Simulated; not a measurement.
## Energy of BN along a strain of the cell

System: BN (2 atoms in the cell).
Method: DFT LDA+D3(BJ), scalar-relativistic, plane waves, PAW, no spin polarisation.

The 6 runs differ only in the geometry, by a strain of the cell at fixed fractional positions. Against run 3, the strain is εzz = η. The structure derives from a Materials Project entry.

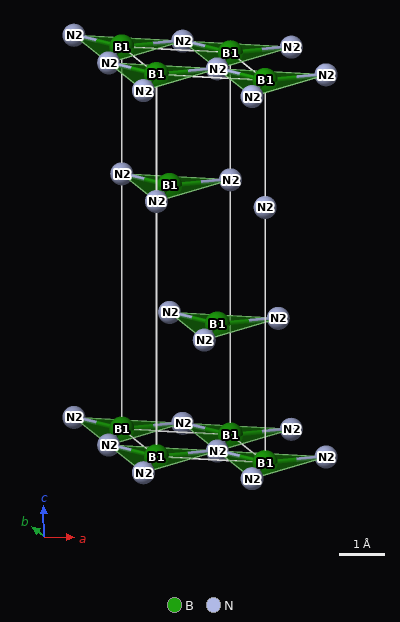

Figure 1. The structure of run 3 (polyhedral view of the cell 3 times as large as that of the calculation, set on its symmetry axes, seen slightly off an axis; polyhedra are completed across the faces of the cell; atoms are numbered from 1 in the order of the input).

### Input of run 3
```yaml
crystal:
  lattice:
    - [1.25365, 0.723795165, 2.981567551]
    - [-1.25365, 0.723795165, 2.981567551]
    - [0.0, -1.4475903299, 2.981567551]
  atoms:
    - { symbol: B, position: [3.84556e-05, 3.84556e-05, 3.84556e-05] }
    - { symbol: "N", position: [0.3323945444, 0.3323945444, 0.3323945444] }
basis:
  ecutwfc: 520.0
kpoints:
  mp_grid: { grid: [12, 12, 12] }
hamiltonian:
  xc: lda
  dispersion: d3bj
scf:
  occupations: { method: gaussian, width: 0.05 }
output:
  forces: true
  stress: true
  eigenvalues: true
```

Command:
```bash
dft run input.yaml --threads 1 --pin off --max-ram 2048MiB --backend cpu --events-out ev --progress --plain --runs-dir out
```

Lattice vectors (Å) and fractional positions of run 3:
```
   1.253650    0.723795    2.981568
  -1.253650    0.723795    2.981568
   0.000000   -1.447590    2.981568
B   0.000038  0.000038  0.000038
N   0.332395  0.332395  0.332395
```

Run 4 differs from it as follows:
```diff
-    - [1.25365, 0.723795165, 2.981567551]
-    - [-1.25365, 0.723795165, 2.981567551]
-    - [0.0, -1.4475903299, 2.981567551]
+    - [1.25365, 0.723795165, 3.071]
+    - [-1.25365, 0.723795165, 3.071]
+    - [0.0, -1.4475903299, 3.071]
```

### Results, with one run withheld

| run | strain parameter η (%) | free energy per atom, from the lowest run given (meV) | pressure (GPa) | gap on the mesh (eV) |
| --- | --- | --- | --- | --- |
| 1 | −8.9998 | 18.51 | −5.41 | 3.37 |
| 2 | −6.0002 | 7.38 | −6.63 | 3.50 |
| 3 | 0.0000 | 0.00 | −7.95 | 3.72 |
| 4 | 2.9995 | ? | ? | ? |
| 5 | 6.0002 | 4.58 | −8.36 | 3.93 |
| 6 | 8.9997 | 9.28 | −8.36 | 4.02 |

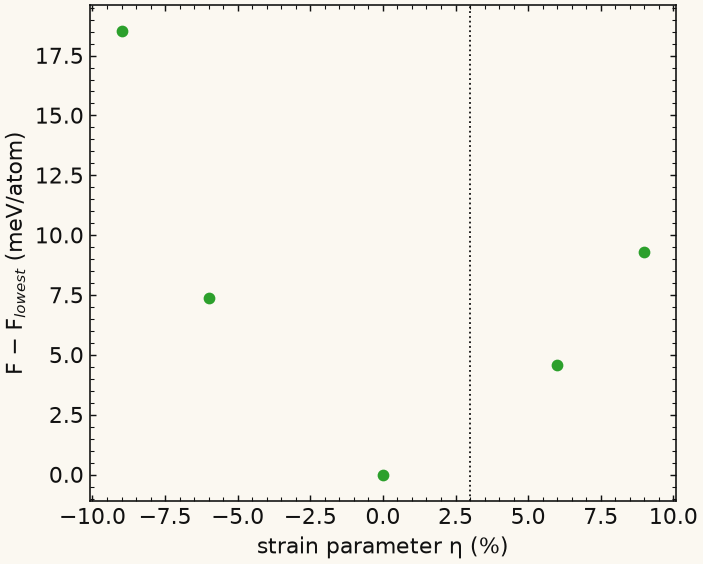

Figure 2. Free energy per atom of the runs given; the dotted line marks run 4.

What should run 4 give?

A cubic polynomial in the coordinate, fitted to the 5 runs given, misses them by at most 0.12 meV per atom. With x = η − 0.0000, it reads F = −0.12016 − 0.0097164 x + 0.17244 x² − 0.0062109 x³ (meV per atom). At run 4 it gives 1.23 meV per atom, and the run itself gives 1.26. The fit has its minimum at η = 0.0282 %. The gap on the mesh goes, without turning, from 3.37 eV in run 1 to 4.02 eV in run 6; run 4 has 3.83 eV. These are gaps of this functional on this mesh, which can miss the band edges; they aren't the measured gap.

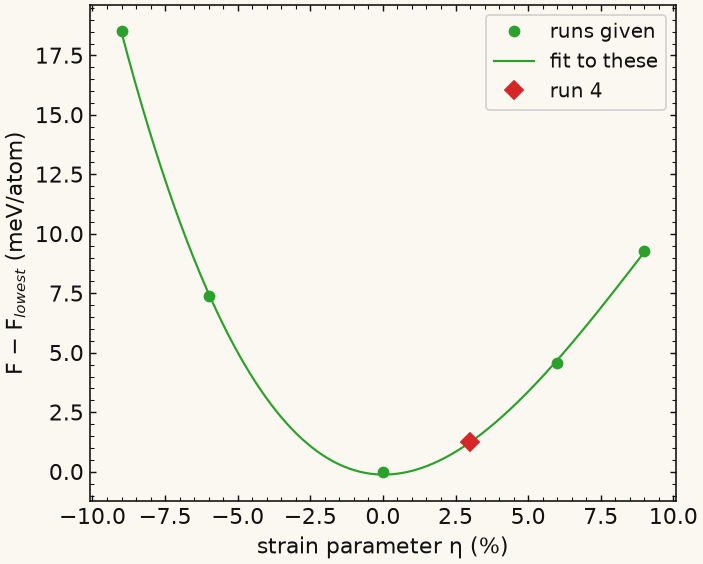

Figure 3. The fit and the withheld run.

### Output, shortened to warnings, some set-up lines, iterations and results (run 4)
```
Warning: the engine holds no damping parameters fitted to this dispersion correction and functional, so the run takes those fitted to pbe (hamiltonian.dispersion, under Limitations)
Basis set: ecut = 520 eV, 443 PW (Γ)
Symmetry: 6 space group operations
k-points: 189 of 1728 (time reversal used)
Initial density: superposition of atomic densities (neutral atoms: chi_scale 0, normalization atom), corrected by the library's trained network
[...]
SCF iter   1: F=—  HF=-526.656616 eV  |F-HF|=—  |Δ(HF+E_count)|=         —  Δρ=9.17e-3  dr2=1.18e-2  ethr=1.77e-3  ⟨swp⟩=4.3  Hψ=9915  notcnv=0
SCF iter   2: F=—  HF=-526.654151 eV  |F-HF|=—  |Δ(HF+E_count)|=   2.46e-3  Δρ=4.33e-3  dr2=1.36e-3  ethr=1.48e-4  ⟨swp⟩=2.3  Hψ=3871  notcnv=0
SCF iter   3: F=—  HF=-526.653770 eV  |F-HF|=—  |Δ(HF+E_count)|=   3.81e-4  Δρ=1.72e-3  dr2=2.01e-4  ethr=1.70e-5  ⟨swp⟩=2.7  Hψ=2385  notcnv=0
SCF iter   4: F=—  HF=-526.653729 eV  |F-HF|=—  |Δ(HF+E_count)|=   4.13e-5  Δρ=3.32e-4  dr2=8.14e-6  ethr=2.51e-6  ⟨swp⟩=1.0  Hψ=1544  notcnv=0
SCF iter   5: F=—  HF=-526.653728 eV  |F-HF|=—  |Δ(HF+E_count)|=   1.26e-6  Δρ=3.48e-5  dr2=1.03e-7  ethr=1.02e-7  ⟨swp⟩=1.5  Hψ=1753  notcnv=0
SCF iter   6: F=-526.653728 eV  HF=-526.653728 eV  |F-HF|=1.97e-9  |Δ(HF+E_count)|=   1.93e-8  Δρ=6.15e-6  dr2=3.04e-9  ethr=1.25e-9  ⟨swp⟩=5.0  Hψ=7030  notcnv=0
SCF 1 converged in 6 iterations: F = -526.653728 eV  dr2 = 3.04e-9
SCF converged after 6 iterations
Free energy (F): -526.653728 eV
Harris-Foulkes:  -526.653728 eV  (|F-HF|=1.97e-9)
Internal energy: -526.653728 eV  (E = F + TS)
E sigma→0 (E₀):  -526.653728 eV
Fermi energy:    7.250757 eV
--- Per-component energies (eV) ---
  E_band       = -14.096209
  E_kinetic    = 182.683051
  E_local      = -309.613404  (includes V_loc(G=0)·N_el)
  E_nonlocal   = 59.945606
  E_hartree    = 95.404842
  E_xc         = -91.051836
  E_vxc        = -113.542131  (∫ρ·V_xc dr)
  E_paw        = -191.753214  (= ΣΔE_a)
  E_vpaw       = -24.378441  (= ΣTr[D̂ρ^β])
  E_aug_tail   = 0.000007  (compensation charges beyond the density's cutoff)
  E_ewald      = -272.085288
  E_disp       = -0.309370  (pairwise vdW)
  E_core_change = 0.125878  (= ΣΔE_core)
  E_smearing   = -0.000000  (= −TS)
  E_closure    = -0.000000  (closes the sum)
  Σ components = -526.653728   (vs F -526.653728, Δ=0.00e0)
--- Forces (eV/Å), atoms counted from 1 ---
  atom   1  B     -0.00000000    -0.00000000    -0.02997335
  atom   2  N      0.00000000     0.00000000     0.03004511
  max |Σ_I F_I| component: 7.18e-5 eV/Å
--- Stress (GPa, compression-positive) ---
      -11.564620       0.000000      -0.000000
        0.000000     -11.564620       0.000000
       -0.000000       0.000000      -1.590092
  P = ⅓ Tr σ = -8.2398 GPa (-82.398 kbar)
```

Notes on the run: the dispersion correction has no parameters fitted for this combination and takes those fitted for PBE.

Cost: 6 timed runs behind this (LDA+D3(BJ) single point; inputs of 2 atoms) took 3 to 4.1 s of wall time each (median 3.8 s), on one thread of AMD EPYC 7R43 (Zen 3). The hosts were shared with other jobs. The program was a development build.
